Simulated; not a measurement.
**Single-point calculation of WS2**

WS2 (P6₃/mmc, 6 atoms in the cell), computed with DFT PBEsol, scalar-relativistic, plane waves, PAW, no spin polarisation.

The structure derives from a Materials Project entry. It belongs to a series of runs on one base structure; here: band edges sought over the zone.

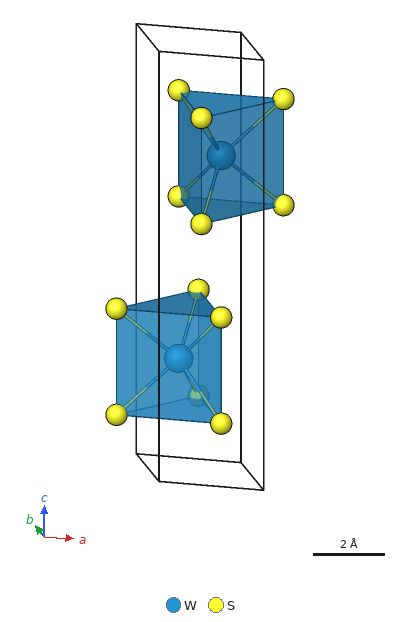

*The structure (polyhedral view of the cell of the calculation, seen slightly off an axis; polyhedra are completed across the faces of the cell).*

## Summary

- outcome: converged
- space group (tolerance 0.01 Å): P6₃/mmc (194)
- electrons treated: 52
- free energy: −24058.1599 eV
- Fermi energy: 11.664 eV
- gap on the k-point mesh: 1.10 eV
- gap on the band path: 1.10 eV
- pressure: −0.01 GPa
- largest force (length of the vector): 0.003 eV/Å
- hardware: 4 threads of Arm Neoverse V1, 24 GiB of memory available, shared host
- wall time: 6.2 s (CPU time 23 s)
- peak memory: 0.46 GiB

## Notes

Spin–orbit coupling is left out, which matters for W.

## Input file
```yaml
crystal:
  lattice:
    - [3.1460837264, 2.9e-09, 0.0]
    - [-1.5730418657, 2.7245884281, 0.0]
    - [0.0, 0.0, 12.7046047228]
  atoms:
    - { symbol: W, position: [0.3333333333, 0.6666666667, 0.25] }
    - { symbol: W, position: [0.6666666667, 0.3333333333, 0.75] }
    - { symbol: S, position: [0.3333333333, 0.6666666667, 0.6266014913] }
    - { symbol: S, position: [0.6666666667, 0.3333333333, 0.1266014913] }
    - { symbol: S, position: [0.3333333333, 0.6666666667, 0.8733985087] }
    - { symbol: S, position: [0.6666666667, 0.3333333333, 0.3733985087] }
basis:
  ecutwfc: 420
  xc_grid: 2
kpoints:
  mp_grid: { grid: [12, 12, 2] }
  band_path: { path: [VBM, CBM], npoints: 2 }
hamiltonian:
  xc: pbesol
scf:
  occupations: { method: gaussian, width: 0.01 }
output:
  forces: true
  stress: true
  eigenvalues: true
```

Command:
```bash
dft run input.yaml --threads 4 --pin off --max-ram 8192MiB --backend cpu --events-out ev --progress --plain --runs-dir out
```

## Log
```
Engine: dft, aarch64-unknown-linux-gnu
Pseudopotentials: kind: paw
Pseudopotential: W, paw, valence charge 14, recommended cutoff 420 eV (normal), W.paw
Pseudopotential: S, paw, valence charge 6, recommended cutoff 420 eV (normal), S.paw
Functional definition: PBEsol
  exchange = pbesol_x
  correlation = pbesol_c
Crystal: 6 atoms, lattice volume = 108.901 Å³
Basis set: ecut = 420 eV, 2107 PW (Γ), exchange–correlation on 48×48×180 points (8 copies of the dense FFT grid, shifted against one another)
Bands: 32, of which v1, the nominal top of the filled ones, is band 26 counted from 1 (25 counted from 0)
Symmetry: 24 space group operations
Space group: P63/mmc (ITA 194), of the structure as read, at distance tolerance 4.8e-5 Å
k-points: 38 of 288
Non-local potential: W, projectors of the file, l = 0: 3, l = 1: 2, l = 2: 2, l = 3: 1
Non-local potential: S, projectors of the file, l = 0: 2, l = 1: 2, l = 2: 2
PAW form: soft (Blöchl's): semilocal exchange-correlation on the pseudo side does not see the compensation charge
PAW frozen core: W, regenerated for the run's functional, and the local potential with it (the file was generated under x = pbe(κ = 0.804, μ = 0.2195149727645171), c = pbe(β = 0.06672455060314922))
PAW frozen core: S, regenerated for the run's functional, and the local potential with it (the file was generated under x = pbe(κ = 0.804, μ = 0.2195149727645171), c = pbe(β = 0.06672455060314922))
PAW one-centre angular grid: W, 590 points (default); XC on 64 Gauss nodes
PAW one-centre angular grid: S, 110 points (default); XC on 64 Gauss nodes
Initial density: superposition of atomic densities (neutral atoms: chi_scale 0, normalization atom), corrected by the library's trained network
Initial wavefunctions: pseudopotential atomic-orbital guess
Functional: x = pbesol(κ = 0.804, μ = 0.12345679012345678), c = pbesol(β = 0.046)
SCF iter   1: F=—  HF=-24058.177012 eV  |F-HF|=—  |Δ(HF+E_count)|=         —  Δρ=8.69e-3  dr2=1.51e-1  ethr=1.77e-3  ⟨swp⟩=6.5  Hψ=5748  notcnv=0
preconditioner: auto → Resta (q_TF=auto, 2.412 Å⁻¹)  ε∞=7.4  [insulator: Δε(μ)=1.102 eV  Ē_g=8.409 eV  σ=0.010 eV  W_gap=1.00  n_scr=26 (ndim 8)  ℏωp=21.3 eV  f_vac=0.027  D(μ)=0.00/eV (n_scr^D=0)  ε∞_Penn≈7.4]
SCF iter   2: F=—  HF=-24058.157755 eV  |F-HF|=—  |Δ(HF+E_count)|=   1.93e-2  Δρ=3.18e-3  dr2=5.48e-3  ethr=2.91e-4  ⟨swp⟩=2.5  Hψ=1879  notcnv=0  defer=56
SCF iter   3: F=—  HF=-24058.159085 eV  |F-HF|=—  |Δ(HF+E_count)|=   1.33e-3  Δρ=1.78e-3  dr2=1.68e-3  ethr=1.05e-5  ⟨swp⟩=2.1  Hψ=1733  notcnv=0  defer=56
SCF iter   4: F=—  HF=-24058.159752 eV  |F-HF|=—  |Δ(HF+E_count)|=   6.67e-4  Δρ=7.12e-4  dr2=2.68e-4  ethr=3.23e-6  ⟨swp⟩=2.7  Hψ=1913  notcnv=0  defer=56
SCF iter   5: F=—  HF=-24058.159891 eV  |F-HF|=—  |Δ(HF+E_count)|=   1.40e-4  Δρ=1.47e-4  dr2=1.45e-5  ethr=5.15e-7  ⟨swp⟩=2.5  Hψ=1902  notcnv=0  defer=56
SCF iter   6: F=—  HF=-24058.159857 eV  |F-HF|=—  |Δ(HF+E_count)|=   3.48e-5  Δρ=1.71e-5  dr2=3.77e-7  ethr=2.80e-8  ⟨swp⟩=2.0  Hψ=1747  notcnv=0  defer=56
SCF iter   7: F=-24058.159857 eV  HF=-24058.159857 eV  |F-HF|=2.11e-9  |Δ(HF+E_count)|=   2.55e-7  Δρ=2.64e-6  dr2=8.98e-9  ethr=1.92e-10  ⟨swp⟩=9.7  Hψ=5999  notcnv=0
SCF 1 converged in 7 iterations: F = -24058.159857 eV  dr2 = 8.98e-9
  greatest PAW one-centre occupation: 1.000 electrons in one spin orbital (limit 2), on the W atom at site 1 (counted from 0), in its partial waves of l = 0
```

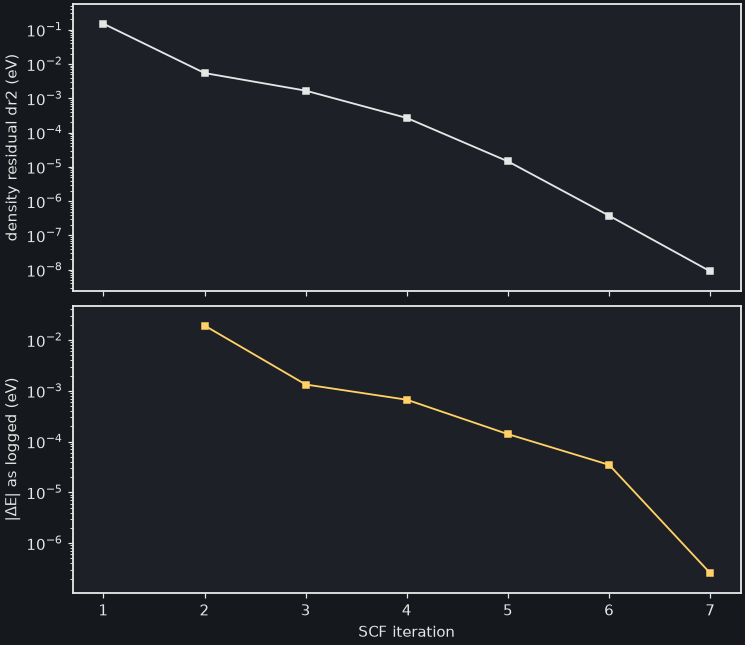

*Convergence of the self-consistent field: density residual dr2 and size of the energy change against the SCF iteration.*

The residual falls at every step.

```
NSCF: frozen V_eff on 28 k-points
NSCF: frozen V_eff on 28 k-points
NSCF: frozen V_eff on 28 k-points
NSCF: frozen V_eff on 10 k-points
NSCF: frozen V_eff on 13 k-points
NSCF: frozen V_eff on 10 k-points
NSCF: frozen V_eff on 8 k-points
NSCF: frozen V_eff on 16 k-points
NSCF: frozen V_eff on 7 k-points
NSCF: frozen V_eff on 5 k-points
NSCF: frozen V_eff on 13 k-points
NSCF: frozen V_eff on 3 k-points
SCF converged after 7 iterations
Free energy (F): -24058.159857 eV
Harris-Foulkes:  -24058.159857 eV  (|F-HF|=2.11e-9)
Internal energy: -24058.159857 eV  (E = F + TS)
E sigma→0 (E₀):  -24058.159857 eV
Fermi energy:    11.664027 eV
--- Per-component energies (eV) ---
  E_band       = -397.964942
  E_kinetic    = 1333.938654
  E_local      = -3779.213709  (includes V_loc(G=0)·N_el)
  E_nonlocal   = 120.659485
  E_hartree    = 1515.832200
  E_xc         = -917.549287
  E_vxc        = -830.168989  (∫ρ·V_xc dr)
  E_paw        = -19209.059553  (= ΣΔE_a)
  E_vpaw       = -274.842925  (= ΣTr[D̂ρ^β])
  E_aug_tail   = -0.000133  (compensation charges beyond the density's cutoff)
  E_ewald      = -3123.458895
  E_core_change = 0.691382  (= ΣΔE_core)
  E_smearing   = -0.000000  (= −TS)
  E_closure    = 0.000000  (closes the sum)
  Σ components = -24058.159857   (vs F -24058.159857, Δ=0.00e0)
--- Forces (eV/Å), atoms counted from 1 ---
  atom   1  W     -0.00000000     0.00000000     0.00000000
  atom   2  W      0.00000000    -0.00000000     0.00000000
  atom   3  S     -0.00000000    -0.00000000     0.00256277
  atom   4  S      0.00000000    -0.00000000     0.00256277
  atom   5  S     -0.00000000    -0.00000000    -0.00256277
  atom   6  S      0.00000000    -0.00000000    -0.00256277
  max |Σ_I F_I| component: 4.63e-18 eV/Å
--- Stress (GPa, compression-positive) ---
       -0.005897       0.000000       0.000000
        0.000000      -0.005897       0.000000
        0.000000       0.000000      -0.031513
  P = ⅓ Tr σ = -0.0144 GPa (-0.144 kbar)
--- Band table (eV; the first three rows and the last of 38) ---
  k-point 0: bands = ["-63.2567", "-63.2567", "-27.5710", "-27.5709", "-27.3736", "-27.3736", "-27.3736", "-27.3736", "-4.3951", "-4.2394", "-2.7798", "-2.4729", "3.6570", "4.4715", "7.5014", "7.7284", "7.7284", "7.7366", "7.7366", "8.9997", "8.9997", "9.0322", "9.0322", "9.4687", "9.9867", "11.1123", "13.5643", "13.5643", "13.5710", "13.5710", "13.6787", "13.6787"]
  k-point 1: bands = ["-63.2567", "-63.2567", "-27.5710", "-27.5710", "-27.3736", "-27.3736", "-27.3736", "-27.3736", "-4.3231", "-4.3231", "-2.6227", "-2.6227", "4.0192", "4.0192", "7.7324", "7.7324", "7.7324", "7.7324", "8.3006", "8.3006", "9.0159", "9.0159", "9.0159", "9.0159", "10.7833", "10.7833", "13.5630", "13.5630", "13.5630", "13.5630", "13.7449", "13.7449"]
  k-point 2: bands = ["-63.2554", "-63.2554", "-27.5662", "-27.5662", "-27.3998", "-27.3998", "-27.3797", "-27.3796", "-4.2742", "-4.1184", "-2.7304", "-2.4330", "3.8006", "4.6148", "7.3108", "7.4168", "7.4314", "7.8457", "7.8578", "8.4624", "8.8085", "8.8444", "9.0444", "9.7367", "10.0003", "10.9257", "13.4147", "13.4467", "13.5001", "13.5595", "13.5650", "13.7005"]
  k-point 37: bands = ["-63.2342", "-63.2342", "-27.6580", "-27.6580", "-27.6201", "-27.6201", "-27.4905", "-27.4905", "-1.7065", "-1.7065", "-1.6439", "-1.6439", "4.6500", "4.6500", "5.0923", "5.0923", "5.9793", "5.9793", "6.5568", "6.5568", "7.3663", "7.3663", "8.1497", "8.1497", "10.5698", "10.5698", "12.5227", "12.5227", "13.7994", "13.7994", "14.6937", "14.6937"]
```
